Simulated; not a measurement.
# Ge2NH (singlet): PBE, r2SCAN, PBE0, B3LYP, BHLYP, wB97M-V, B2PLYP, RKS PBE0 over vertical spin and charge gaps and displaced geometries, cc-pVDZ, part 2 of 3

Gaussian basis; cc-pVDZ, all electrons in the functionals, frozen cores in the correlation of double hybrids and RPA. The steps go on from the part before.

**12. PBE0, displaced geometry v1**

in.yaml reads:

```yaml
crystal:
  periodic: [false, false, false]
  atoms:
    - {symbol: Ge, position_ang: [0.002296, -0.417368, 1.672196]}
    - {symbol: Ge, position_ang: [0.001374, -0.352710, -0.788260]}
    - {symbol: N, position_ang: [0.049586, -0.385105, -2.480560]}
    - {symbol: H, position_ang: [-0.053256, 1.155183, 1.596625]}
basis:
  gaussian: {orbitals: cc-pVDZ}
magnetization: {spin_polarized: true, initial_magnetization: 0}
hamiltonian: {xc: {name: PBE0}}
output: {orbitals: {seedname: orbitals}}
```

Started as:

```console
$ dft run in.yaml --threads 1 --pin off --events-out ev --progress --plain --max-ram 2393MiB
```

Log, shortened:

```text
Functional definition: PBE0
  name "PBE0"
  cite "Adamo & Barone, J. Chem. Phys. 110, 6158 (1999) doi:10.1063/1.478522"
  cite "Perdew, Burke & Ernzerhof, Phys. Rev. Lett. 77, 3865 (1996) doi:10.1103/PhysRevLett.77.3865"
  parent pbe
[...]
836 factors; integrals over basis functions are off by at most 1.1e-3 eV
[...]
mean field -114521.37985641 eV, -4208.5830843438 hartree, gradient 2.1e-5 eV, S^2 0.440544; 8 other end points of the search recorded, 0 dependent functions left out
reference -114521.37987925 eV, -4208.5830851830 hartree; 36, 36 occupied and 37, 37 virtual orbitals, 836 factors
Total energy: -114521.37987925 eV, -4208.5830851830 hartree
```

Run time: 17 s. Hardware: 1 thread of Arm Neoverse V2, shared host.

From the report: ⟨S²⟩ of the determinant 0.441 (pure singlet: 0.00).

From charge 0, singlet: -0.2 kcal/mol.

Orbitals, density, ELF and potential are computed afterwards from the orbital file.

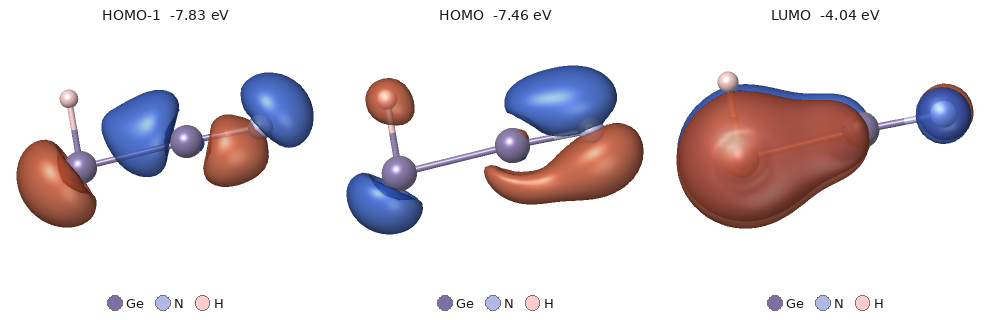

PBE0/cc-pVDZ orbitals (alpha spin) near the gap, drawn at the value that encloses 70 % of each; the two colours are the two signs.

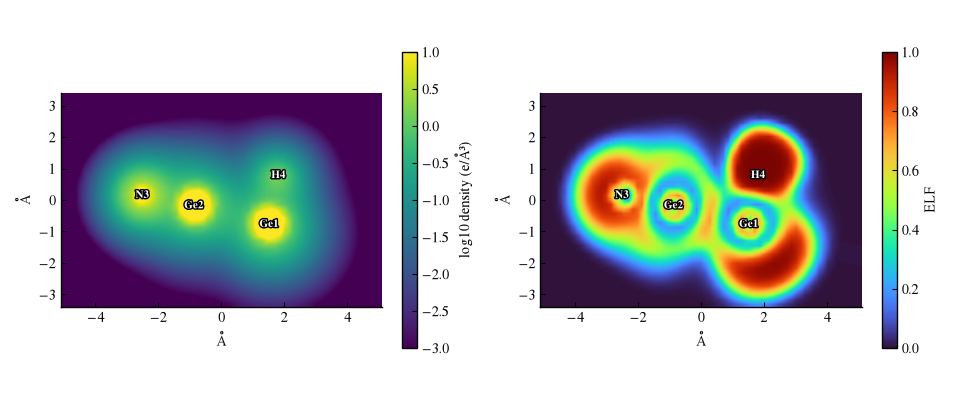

Density (left) and ELF (right) in a plane through or near 4 of the atoms.

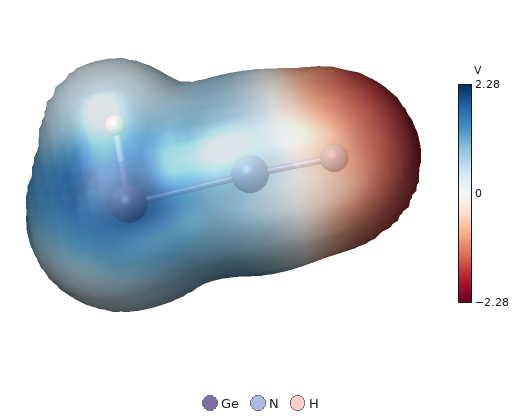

The potential that a unit positive charge feels on the 0.002 e/bohr³ surface, from -1.77 V near N3 to 2.28 V near Ge1.

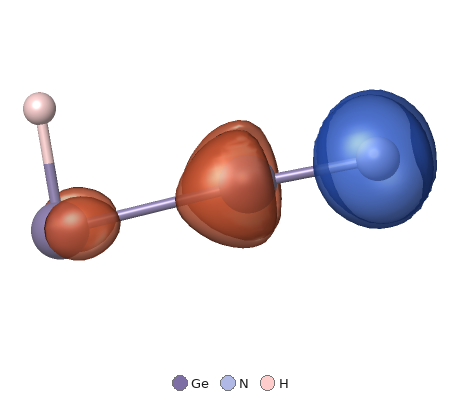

Spin density at ±0.04 e/Å³ (alpha excess blue, beta excess red).

**13. PBE0, displaced geometry v2**

in.yaml reads:

```yaml
crystal:
  periodic: [false, false, false]
  atoms:
    - {symbol: Ge, position_ang: [0.064527, -0.391774, 1.640816]}
    - {symbol: Ge, position_ang: [-0.100436, -0.302600, -0.796893]}
    - {symbol: N, position_ang: [-0.023567, -0.426729, -2.454760]}
    - {symbol: H, position_ang: [0.059476, 1.121103, 1.610837]}
basis:
  gaussian: {orbitals: cc-pVDZ}
magnetization: {spin_polarized: true, initial_magnetization: 0}
hamiltonian: {xc: {name: PBE0}}
output: {orbitals: {seedname: orbitals}}
```

Same command.

Log, shortened:

```text
Functional definition: PBE0
  name "PBE0"
  cite "Adamo & Barone, J. Chem. Phys. 110, 6158 (1999) doi:10.1063/1.478522"
  cite "Perdew, Burke & Ernzerhof, Phys. Rev. Lett. 77, 3865 (1996) doi:10.1103/PhysRevLett.77.3865"
  parent pbe
[...]
836 factors; integrals over basis functions are off by at most 1.2e-3 eV
[...]
mean field -114521.32270903 eV, -4208.5809842163 hartree, gradient 2.0e-5 eV, S^2 0.368185; 7 other end points of the search recorded, 0 dependent functions left out
reference -114521.32273159 eV, -4208.5809850453 hartree; 36, 36 occupied and 37, 37 virtual orbitals, 836 factors
Total energy: -114521.32273159 eV, -4208.5809850453 hartree
```

Run time: 16 s. Hardware: 1 thread of Arm Neoverse V2, shared host.

From the report: ⟨S²⟩ of the determinant 0.368 (pure singlet: 0.00).

From charge 0, singlet: +1.1 kcal/mol.

**14. B3LYP, charge 0, singlet**

in.yaml reads:

```yaml
crystal:
  periodic: [false, false, false]
  atoms:
    - {symbol: Ge, position_ang: [-0.000041, -0.415523, 1.649975]}
    - {symbol: Ge, position_ang: [-0.000130, -0.334723, -0.799328]}
    - {symbol: N, position_ang: [0.000118, -0.426428, -2.449015]}
    - {symbol: H, position_ang: [0.000053, 1.176674, 1.598368]}
basis:
  gaussian: {orbitals: cc-pVDZ}
magnetization: {spin_polarized: true, initial_magnetization: 0}
hamiltonian: {xc: {name: B3LYP}}
```

The command is unchanged.

Log, shortened:

```text
Functional definition: B3LYP
  name "B3LYP"
  cite "Stephens, Devlin, Chabalowski & Frisch, J. Phys. Chem. 98, 11623 (1994) doi:10.1021/j100096a001"
  cite "Becke, Phys. Rev. A 38, 3098 (1988) doi:10.1103/PhysRevA.38.3098"
  cite "Lee, Yang & Parr, Phys. Rev. B 37, 785 (1988) doi:10.1103/PhysRevB.37.785"
  cite "Vosko, Wilk & Nusair, Can. J. Phys. 58, 1200 (1980) doi:10.1139/p80-159"
[...]
837 factors; integrals over basis functions are off by at most 1.1e-3 eV
[...]
mean field -114540.03837589 eV, -4209.2687722876 hartree, gradient 1.9e-5 eV, S^2 0.178073; 7 other end points of the search recorded, 0 dependent functions left out
reference -114540.03858837 eV, -4209.2687800961 hartree; 36, 36 occupied and 37, 37 virtual orbitals, 837 factors
Total energy: -114540.03858837 eV, -4209.2687800961 hartree
```

It took 15 s on 1 thread of Arm Neoverse V2, shared host.

From the report: ⟨S²⟩ of the determinant 0.178 (pure singlet: 0.00).

**15. B3LYP, charge 0, triplet**

in.yaml: that of step 14 with these lines changed.

```diff
@@ -9,3 +9,3 @@
   gaussian: {orbitals: cc-pVDZ}
-magnetization: {spin_polarized: true, initial_magnetization: 0}
+magnetization: {spin_polarized: true, initial_magnetization: 2}
 hamiltonian: {xc: {name: B3LYP}}
```

The command is unchanged.

Log, shortened:

```text
Functional definition: B3LYP
  name "B3LYP"
  cite "Stephens, Devlin, Chabalowski & Frisch, J. Phys. Chem. 98, 11623 (1994) doi:10.1021/j100096a001"
  cite "Becke, Phys. Rev. A 38, 3098 (1988) doi:10.1103/PhysRevA.38.3098"
  cite "Lee, Yang & Parr, Phys. Rev. B 37, 785 (1988) doi:10.1103/PhysRevB.37.785"
  cite "Vosko, Wilk & Nusair, Can. J. Phys. 58, 1200 (1980) doi:10.1139/p80-159"
[...]
837 factors; integrals over basis functions are off by at most 1.1e-3 eV
[...]
mean field -114539.16406770 eV, -4209.2366420541 hartree, gradient 8.1e-6 eV, S^2 2.041655; 4 other end points of the search recorded, 0 dependent functions left out
reference -114539.16427923 eV, -4209.2366498278 hartree; 37, 35 occupied and 36, 38 virtual orbitals, 837 factors
Total energy: -114539.16427923 eV, -4209.2366498278 hartree
```

Wall time 13 s (1 thread of Arm Neoverse V2, shared host).

From the report: ⟨S²⟩ of the determinant 2.042 (pure triplet: 2.00).

From charge 0, singlet: +20.2 kcal/mol.

**16. B3LYP, displaced geometry v1**

in.yaml reads:

```yaml
crystal:
  periodic: [false, false, false]
  atoms:
    - {symbol: Ge, position_ang: [0.002296, -0.417368, 1.672196]}
    - {symbol: Ge, position_ang: [0.001374, -0.352710, -0.788260]}
    - {symbol: N, position_ang: [0.049586, -0.385105, -2.480560]}
    - {symbol: H, position_ang: [-0.053256, 1.155183, 1.596625]}
basis:
  gaussian: {orbitals: cc-pVDZ}
magnetization: {spin_polarized: true, initial_magnetization: 0}
hamiltonian: {xc: {name: B3LYP}}
```

Same command.

Log, shortened:

```text
Functional definition: B3LYP
  name "B3LYP"
  cite "Stephens, Devlin, Chabalowski & Frisch, J. Phys. Chem. 98, 11623 (1994) doi:10.1021/j100096a001"
  cite "Becke, Phys. Rev. A 38, 3098 (1988) doi:10.1103/PhysRevA.38.3098"
  cite "Lee, Yang & Parr, Phys. Rev. B 37, 785 (1988) doi:10.1103/PhysRevB.37.785"
  cite "Vosko, Wilk & Nusair, Can. J. Phys. 58, 1200 (1980) doi:10.1139/p80-159"
[...]
836 factors; integrals over basis functions are off by at most 1.1e-3 eV
[...]
mean field -114540.04959714 eV, -4209.2691846607 hartree, gradient 9.2e-6 eV, S^2 0.288604; 7 other end points of the search recorded, 0 dependent functions left out
reference -114540.04980999 eV, -4209.2691924829 hartree; 36, 36 occupied and 37, 37 virtual orbitals, 836 factors
Total energy: -114540.04980999 eV, -4209.2691924829 hartree
```

It took 14 s on 1 thread of Arm Neoverse V2, shared host.

From the report: ⟨S²⟩ of the determinant 0.289 (pure singlet: 0.00).

From charge 0, singlet: -0.3 kcal/mol.

**17. B3LYP, displaced geometry v2**

in.yaml reads:

```yaml
crystal:
  periodic: [false, false, false]
  atoms:
    - {symbol: Ge, position_ang: [0.064527, -0.391774, 1.640816]}
    - {symbol: Ge, position_ang: [-0.100436, -0.302600, -0.796893]}
    - {symbol: N, position_ang: [-0.023567, -0.426729, -2.454760]}
    - {symbol: H, position_ang: [0.059476, 1.121103, 1.610837]}
basis:
  gaussian: {orbitals: cc-pVDZ}
magnetization: {spin_polarized: true, initial_magnetization: 0}
hamiltonian: {xc: {name: B3LYP}}
```

Launched as before.

Log, shortened:

```text
Functional definition: B3LYP
  name "B3LYP"
  cite "Stephens, Devlin, Chabalowski & Frisch, J. Phys. Chem. 98, 11623 (1994) doi:10.1021/j100096a001"
  cite "Becke, Phys. Rev. A 38, 3098 (1988) doi:10.1103/PhysRevA.38.3098"
  cite "Lee, Yang & Parr, Phys. Rev. B 37, 785 (1988) doi:10.1103/PhysRevB.37.785"
  cite "Vosko, Wilk & Nusair, Can. J. Phys. 58, 1200 (1980) doi:10.1139/p80-159"
[...]
836 factors; integrals over basis functions are off by at most 1.2e-3 eV
[...]
mean field -114539.98283698 eV, -4209.2667312703 hartree, gradient 2.5e-5 eV, S^2 0.211246; 7 other end points of the search recorded, 0 dependent functions left out
reference -114539.98304768 eV, -4209.2667390133 hartree; 36, 36 occupied and 37, 37 virtual orbitals, 836 factors
Total energy: -114539.98304768 eV, -4209.2667390133 hartree
```

Wall time 14 s (1 thread of Arm Neoverse V2, shared host).

From the report: ⟨S²⟩ of the determinant 0.211 (pure singlet: 0.00).

From charge 0, singlet: +1.3 kcal/mol.

**18. BHLYP, charge 0, singlet**

in.yaml reads:

```yaml
crystal:
  periodic: [false, false, false]
  atoms:
    - {symbol: Ge, position_ang: [-0.000041, -0.415523, 1.649975]}
    - {symbol: Ge, position_ang: [-0.000130, -0.334723, -0.799328]}
    - {symbol: N, position_ang: [0.000118, -0.426428, -2.449015]}
    - {symbol: H, position_ang: [0.000053, 1.176674, 1.598368]}
basis:
  gaussian: {orbitals: cc-pVDZ}
magnetization: {spin_polarized: true, initial_magnetization: 0}
hamiltonian: {xc: {name: BHLYP}}
```

Same command.

Log, shortened:

```text
Functional definition: BHLYP
  name "BHLYP"
  cite "Becke, J. Chem. Phys. 98, 1372 (1993) doi:10.1063/1.464304"
  cite "Becke, Phys. Rev. A 38, 3098 (1988) doi:10.1103/PhysRevA.38.3098"
  cite "Lee, Yang & Parr, Phys. Rev. B 37, 785 (1988) doi:10.1103/PhysRevB.37.785"
[...]
837 factors; integrals over basis functions are off by at most 1.1e-3 eV
[...]
mean field -114535.16628262 eV, -4209.0897261621 hartree, gradient 2.1e-5 eV, S^2 0.596724; 9 other end points of the search recorded, 0 dependent functions left out
reference -114535.16642686 eV, -4209.0897314629 hartree; 36, 36 occupied and 37, 37 virtual orbitals, 837 factors
Total energy: -114535.16642686 eV, -4209.0897314629 hartree
```

Wall time 21 s (1 thread of Arm Neoverse V2, shared host); peak memory 0.26 GiB.

From the report: ⟨S²⟩ of the determinant 0.597 (pure singlet: 0.00). The determinant is far from a pure spin state, so its energy mixes those of several spin states (harmless only where they are near-degenerate, as at dissociation).

**19. BHLYP, displaced geometry v1**

in.yaml reads:

```yaml
crystal:
  periodic: [false, false, false]
  atoms:
    - {symbol: Ge, position_ang: [0.002296, -0.417368, 1.672196]}
    - {symbol: Ge, position_ang: [0.001374, -0.352710, -0.788260]}
    - {symbol: N, position_ang: [0.049586, -0.385105, -2.480560]}
    - {symbol: H, position_ang: [-0.053256, 1.155183, 1.596625]}
basis:
  gaussian: {orbitals: cc-pVDZ}
magnetization: {spin_polarized: true, initial_magnetization: 0}
hamiltonian: {xc: {name: BHLYP}}
```

Launched as before.

Log, shortened:

```text
Functional definition: BHLYP
  name "BHLYP"
  cite "Becke, J. Chem. Phys. 98, 1372 (1993) doi:10.1063/1.464304"
  cite "Becke, Phys. Rev. A 38, 3098 (1988) doi:10.1103/PhysRevA.38.3098"
  cite "Lee, Yang & Parr, Phys. Rev. B 37, 785 (1988) doi:10.1103/PhysRevB.37.785"
[...]
836 factors; integrals over basis functions are off by at most 1.1e-3 eV
[...]
mean field -114535.18452084 eV, -4209.0903964044 hartree, gradient 2.5e-5 eV, S^2 0.684909; 10 other end points of the search recorded, 0 dependent functions left out
reference -114535.18466558 eV, -4209.0904017234 hartree; 36, 36 occupied and 37, 37 virtual orbitals, 836 factors
Total energy: -114535.18466558 eV, -4209.0904017234 hartree
```

Run time: 22 s. Hardware: 1 thread of Arm Neoverse V2, shared host.

From the report: ⟨S²⟩ of the determinant 0.685 (pure singlet: 0.00). The determinant is far from a pure spin state, so its energy mixes those of several spin states (harmless only where they are near-degenerate, as at dissociation).

From charge 0, singlet: -0.4 kcal/mol.

**20. wB97M-V, charge 0, singlet**

in.yaml reads:

```yaml
crystal:
  periodic: [false, false, false]
  atoms:
    - {symbol: Ge, position_ang: [-0.000041, -0.415523, 1.649975]}
    - {symbol: Ge, position_ang: [-0.000130, -0.334723, -0.799328]}
    - {symbol: N, position_ang: [0.000118, -0.426428, -2.449015]}
    - {symbol: H, position_ang: [0.000053, 1.176674, 1.598368]}
basis:
  gaussian: {orbitals: cc-pVDZ}
magnetization: {spin_polarized: true, initial_magnetization: 0}
hamiltonian: {xc: {name: wB97M-V}}
output: {orbitals: {seedname: orbitals}}
```

Same command.

Log, shortened:

```text
Functional definition: wB97M-V
  name "wB97M-V"
  cite "Mardirossian & Head-Gordon, J. Chem. Phys. 144, 214110 (2016) doi:10.1063/1.4952647"
  cite "Becke, J. Chem. Phys. 107, 8554 (1997) doi:10.1063/1.475007"
  cite "Vydrov & Van Voorhis, J. Chem. Phys. 133, 244103 (2010) doi:10.1063/1.3521275"
  # Of w^i u^j: cxij and so on, Table III.
[...]
  gx(w, u) = 1 - cx + cx01*u + cx10*w
[...]
837 factors; integrals over basis functions are off by at most 1.1e-3 eV
209 factors; integrals over basis functions are off by at most 4.3e-6 eV
[...]
mean field -114530.53564613 eV, -4208.9195534101 hartree, gradient 1.9e-5 eV, S^2 0.216894; 7 other end points of the search recorded, 0 dependent functions left out
reference -114530.53568039 eV, -4208.9195546689 hartree; 36, 36 occupied and 37, 37 virtual orbitals, 837 factors
Total energy: -114530.53568039 eV, -4208.9195546689 hartree
```

Wall time 63 s (1 thread of Arm Neoverse V2, shared host); peak memory 0.39 GiB.

From the report: ⟨S²⟩ of the determinant 0.217 (pure singlet: 0.00).

**21. wB97M-V, charge 0, triplet**

in.yaml: that of step 20 with these lines changed.

```diff
@@ -9,3 +9,3 @@
   gaussian: {orbitals: cc-pVDZ}
-magnetization: {spin_polarized: true, initial_magnetization: 0}
+magnetization: {spin_polarized: true, initial_magnetization: 2}
 hamiltonian: {xc: {name: wB97M-V}}
```

Launched as before.

Log, shortened:

```text
Functional definition: wB97M-V
  name "wB97M-V"
  cite "Mardirossian & Head-Gordon, J. Chem. Phys. 144, 214110 (2016) doi:10.1063/1.4952647"
  cite "Becke, J. Chem. Phys. 107, 8554 (1997) doi:10.1063/1.475007"
  cite "Vydrov & Van Voorhis, J. Chem. Phys. 133, 244103 (2010) doi:10.1063/1.3521275"
  # Of w^i u^j: cxij and so on, Table III.
[...]
  gx(w, u) = 1 - cx + cx01*u + cx10*w
[...]
837 factors; integrals over basis functions are off by at most 1.1e-3 eV
209 factors; integrals over basis functions are off by at most 4.3e-6 eV
[...]
mean field -114529.75136080 eV, -4208.8907314558 hartree, gradient 8.4e-6 eV, S^2 2.040766; 4 other end points of the search recorded, 0 dependent functions left out
reference -114529.75139442 eV, -4208.8907326911 hartree; 37, 35 occupied and 36, 38 virtual orbitals, 837 factors
Total energy: -114529.75139442 eV, -4208.8907326911 hartree
```

Wall time 52 s (1 thread of Arm Neoverse V2, shared host); peak memory 0.41 GiB.

From the report: ⟨S²⟩ of the determinant 2.041 (pure triplet: 2.00).

From charge 0, singlet: +18.1 kcal/mol.

**22. wB97M-V, displaced geometry v1**

in.yaml reads:

```yaml
crystal:
  periodic: [false, false, false]
  atoms:
    - {symbol: Ge, position_ang: [0.002296, -0.417368, 1.672196]}
    - {symbol: Ge, position_ang: [0.001374, -0.352710, -0.788260]}
    - {symbol: N, position_ang: [0.049586, -0.385105, -2.480560]}
    - {symbol: H, position_ang: [-0.053256, 1.155183, 1.596625]}
basis:
  gaussian: {orbitals: cc-pVDZ}
magnetization: {spin_polarized: true, initial_magnetization: 0}
hamiltonian: {xc: {name: wB97M-V}}
output: {orbitals: {seedname: orbitals}}
```

The command is unchanged.

Log, shortened:

```text
Functional definition: wB97M-V
  name "wB97M-V"
  cite "Mardirossian & Head-Gordon, J. Chem. Phys. 144, 214110 (2016) doi:10.1063/1.4952647"
  cite "Becke, J. Chem. Phys. 107, 8554 (1997) doi:10.1063/1.475007"
  cite "Vydrov & Van Voorhis, J. Chem. Phys. 133, 244103 (2010) doi:10.1063/1.3521275"
  # Of w^i u^j: cxij and so on, Table III.
[...]
  gx(w, u) = 1 - cx + cx01*u + cx10*w
[...]
836 factors; integrals over basis functions are off by at most 1.1e-3 eV
208 factors; integrals over basis functions are off by at most 4.4e-6 eV
[...]
mean field -114530.51545696 eV, -4208.9188114717 hartree, gradient 1.5e-5 eV, S^2 0.395067; 8 other end points of the search recorded, 0 dependent functions left out
reference -114530.51549088 eV, -4208.9188127181 hartree; 36, 36 occupied and 37, 37 virtual orbitals, 836 factors
Total energy: -114530.51549088 eV, -4208.9188127181 hartree
```

Run time: 61 s. Hardware: 1 thread of Arm Neoverse V2, shared host; peak memory 0.38 GiB.

From the report: ⟨S²⟩ of the determinant 0.395 (pure singlet: 0.00).

From charge 0, singlet: +0.5 kcal/mol.

(Continued in part 3 of 3.)
